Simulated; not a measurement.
# EuCu2Ge2: which magnetic order is lowest, part 2 of 2

Aim: find out whether EuCu2Ge2 carries moments, and which collinear order costs least.

Plane-wave spin-polarised DFT; first run at PBEsol with U = 6 eV on Eu f; each input names its own settings.

So far. Step 2 (Run 1 (ferro +)): The run ends ferromagnetic, with moments up to 6.88 μB. Step 3 (Run 2 (antiferro q=(0,0,1/2) +−)): The run ends antiferromagnetic, with moments up to 6.88 μB, 0.380 meV an atom below the first run in free energy.

## 4. Start 3: antiferro q=(0,1/2,0) +−

Level of this step: PBEsol with U = 6 eV on Eu f; plane-wave spin-polarised DFT, collinear, default PAW files, self-consistent single point.

A self-consistent run from these starting moments shows which magnetic state they lead to.

The cell is doubled to 10 atoms to hold this order.

This run holds the same structure in another cell (b 5.880 → 11.760 Å, c 11.760 → 5.880 Å).

input.yaml

```yaml
crystal:
  lattice:
    - [-2.0836735606, 2.0836735606, 5.0880753189]
    - [4.1673471212, -4.1673471212, 10.1761506378]
    - [2.0836735606, 2.0836735606, -5.0880753189]
  atoms:
    - { symbol: Eu, position: [0.0, 0.0, 0.0], spin: 7.0 }
    - { symbol: Eu, position: [0.0, 0.5, 0.0], spin: -7.0 }
    - { symbol: Cu, position: [0.25, 0.375, 0.5] }
    - { symbol: Cu, position: [0.25, 0.875, 0.5] }
    - { symbol: Cu, position: [0.75, 0.125, 0.5] }
    - { symbol: Cu, position: [0.75, 0.625, 0.5] }
    - { symbol: Ge, position: [0.62407861, 0.312039305, 0.0] }
    - { symbol: Ge, position: [0.62407861, 0.812039305, 0.0] }
    - { symbol: Ge, position: [0.37592139, 0.187960695, 0.0] }
    - { symbol: Ge, position: [0.37592139, 0.687960695, 0.0] }
magnetization:
  spin_polarized: true
kpoints:
  mp_grid: { grid: [14, 7, 14] }
hamiltonian:
  xc: pbesol
  hubbard:
    sites: [{ species: Eu, l: f, u_eff: 6.0 }]
    projectors: ortho-atomic
scf:
  occupations: { method: fermi_dirac, width: 0.1 }
  lower_state_search: "off"
checkpoint:
  write: ground.run
  compress: false
  write_wavefunctions: false
  write_every: 100000
```

The run is started by

```
> dft run input.yaml --threads 4 --pin off --max-ram 8192MiB --backend cpu --events-out ev --progress --plain --runs-dir out
```

Numbers of over 12 decimals in the logs are rounded to 6 here.

The program printed:

```text
[...]
Crystal: 10 atoms, lattice volume = 176.727 Å³
Basis set: ecut = 420 eV, 3409 PW (Γ)
Bands: 108, of which v1, the nominal top of the filled ones, is band 83 counted from 1 (82 counted from 0)
Symmetry: 4 space group operations
[...]
k-points: 372 of 1372
[...]
Starting moments: Σ|m| = 14 μB on 2 of 10 sites
[...]
Free energy (F): -60701.867260 eV
[...]
Internal energy: -60701.758869 eV  (E = F + TS)
E sigma→0 (E₀):  -60701.813064 eV
Entropy (-TS):   -0.108391 eV (-10.839 meV/atom)
Fermi energy:    13.253137 eV
[...]
Occupation matrices written to <dir>
[key lines of the parts left out:]
SCF converged after 20 iterations
Magnetization: 0.0000 μB (83.0000 up, 83.0000 down)
```

Elapsed: 4 min, on 4 threads of Arm Neoverse V2, shared host; peak memory 7.5 GiB.

Site moment by atom:

| atom | site moment (μB) |
| --- | --- |
| Eu1 | 6.88 |
| Eu2 | -6.88 |
| Cu3 | 0.00 |
| Cu4 | 0.00 |
| Cu5 | 0.00 |
| Cu6 | 0.00 |
| Ge7 | 0.00 |
| Ge8 | 0.00 |
| Ge9 | 0.00 |
| Ge10 | 0.00 |

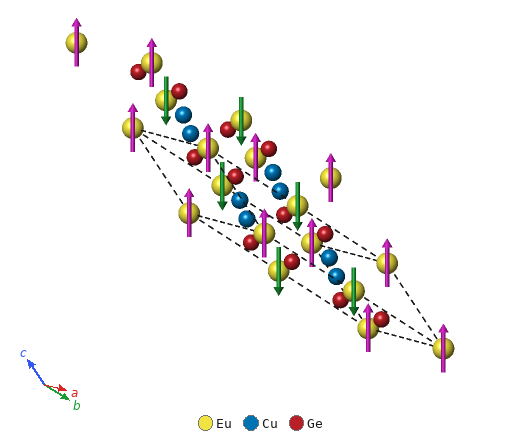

Site moment as arrows, the longest 6.88 μB. Up and down stand for the sign. Arrows give size and sign along the axis of quantisation, drawn up and down the page. The two directions have two colours. 1×1×2 cells are drawn. Some periodic images of atoms are drawn too.

The run ends antiferromagnetic, with moments up to 6.88 μB, 0.406 meV an atom below the first run in free energy.

## 5. Order 4, typed as antiferro q=(1/2,1/2,1/2) +−

A self-consistent run from these starting moments shows which magnetic state they lead to.

This order needs a doubled cell of 10 atoms.

This run holds the same structure in another cell (a 5.880 → 11.760 Å, b 11.760 → 10.176 Å, c 5.880 → 4.167 Å, α 138.5 → 90.0°, β 138.5 → 69.2°, γ 60.2 → 30.1°).

input.yaml, the sections that differ from step 4:

```yaml
crystal:
  lattice:
    - [-4.1673471212, 4.1673471212, 10.1761506378]
    - [0.0, 0.0, 10.1761506378]
    - [0.0, 4.1673471212, 0.0]
  atoms:
    - { symbol: Eu, position: [0.0, 0.0, 0.0], spin: 7.0 }
    - { symbol: Eu, position: [0.5, 0.0, 0.0], spin: -7.0 }
    - { symbol: Cu, position: [0.5, 0.75, 0.5] }
    - { symbol: Cu, position: [0.0, 0.75, 0.5] }
    - { symbol: Cu, position: [0.0, 0.25, 0.5] }
    - { symbol: Cu, position: [0.5, 0.25, 0.5] }
    - { symbol: Ge, position: [0.0, 0.62407861, 0.0] }
    - { symbol: Ge, position: [0.5, 0.62407861, 0.0] }
    - { symbol: Ge, position: [0.0, 0.37592139, 0.0] }
    - { symbol: Ge, position: [0.5, 0.37592139, 0.0] }
kpoints:
  mp_grid: { grid: [7, 14, 14] }
# magnetization, hamiltonian, scf, checkpoint: as in step 4
```

The program printed:

```text
[...]
Free energy (F): -60701.865842 eV
[...]
Internal energy: -60701.756287 eV  (E = F + TS)
E sigma→0 (E₀):  -60701.811065 eV
Entropy (-TS):   -0.109555 eV (-10.956 meV/atom)
Fermi energy:    13.248904 eV
[...]
Occupation matrices written to <dir>
[key lines of the parts left out:]
SCF converged after 18 iterations
Magnetization: 0.0000 μB (83.0000 up, 83.0000 down)
```

The job ended after 87 s (4 threads; peak memory 3.8 GiB; 5.8 min of CPU time).

The run ends antiferromagnetic, with moments up to 6.88 μB, 0.264 meV an atom below the first run in free energy.

## 6. The states side by side

Lowest of the starts tried; no proof of the ground state. Ranking, by row:

| typed order | final state | order kept | energy over the lowest (meV an atom) | energy (meV a magnetic atom) | largest moment (μB) | net moment (μB a cell) | atoms |
| --- | --- | --- | --- | --- | --- | --- | --- |
| antiferro q=(0,1/2,0) +- | antiferromagnetic | yes | 0 | 0 | 6.881 | 0 | 10 |
| antiferro q=(0,0,1/2) +- | antiferromagnetic | yes | 0.025 | 0.127 | 6.878 | 0 | 10 |
| antiferro q=(1/2,1/2,1/2) +- | antiferromagnetic | yes | 0.142 | 0.709 | 6.878 | 0 | 10 |
| ferro + | ferromagnetic | yes | 0.406 | 2.028 | 6.878 | 7.012 | 5 |

## 7. What came out

```
lowest state found                : antiferromagnetic (typed antiferro q=(0,1/2,0) +−)
largest site moment in that state : 6.88 μB
net moment a cell in that state   : 0 μB
next state                        : antiferromagnetic, 0.127 meV a magnetic atom higher
```

What this shows: Of the runs that finished, the antiferromagnetic state from the start «antiferro q=(0,1/2,0) +−» lies lowest, with moments up to 6.88 μB, 0.13 meV a magnetic atom below the next, another antiferromagnetic state. The two lowest states lie so close that the mesh, the functional or spin–orbit coupling could swap them. The moments on Eu change by no more than 1 % between the orders, so they keep their size. These are free energies at a smearing of 0.1 eV; extrapolated to zero width the step to the next state is 0.153 meV a magnetic atom.

Caveats: Only free energies at a smearing of 0.1 eV are compared; with states at the Fermi level the differences shift at zero width. Only 4 distinct end states were reached, which is no proof of the ground state: further patterns and wavevectors are not in the ranking. The cell is a computed entry of a database, at its computed volume; whether it is the phase that this substance takes at low temperature was not checked, so the results belong to this structure alone. The program's own search for lower states was off in the run that this rests on. The 4f shell is half filled, so it carries no orbital moment to first order.

[Logs and program files are shortened in this print: banners, set-up blocks, solver, clock and traceback lines can be left out without a mark of their own.]

[Logs are printed without paths, hosts, clocks, repeated set-up lines and the standing remarks that a program may print on its own settings, such as how far it seeks lower states.]

[Hosts, paths, dates, database ids (printed as entryN), source tags and the programs' standing remarks are cut or masked in the printed files.]

[Where a cell is said to come from a database of computed structures, the database is the Materials Project.]
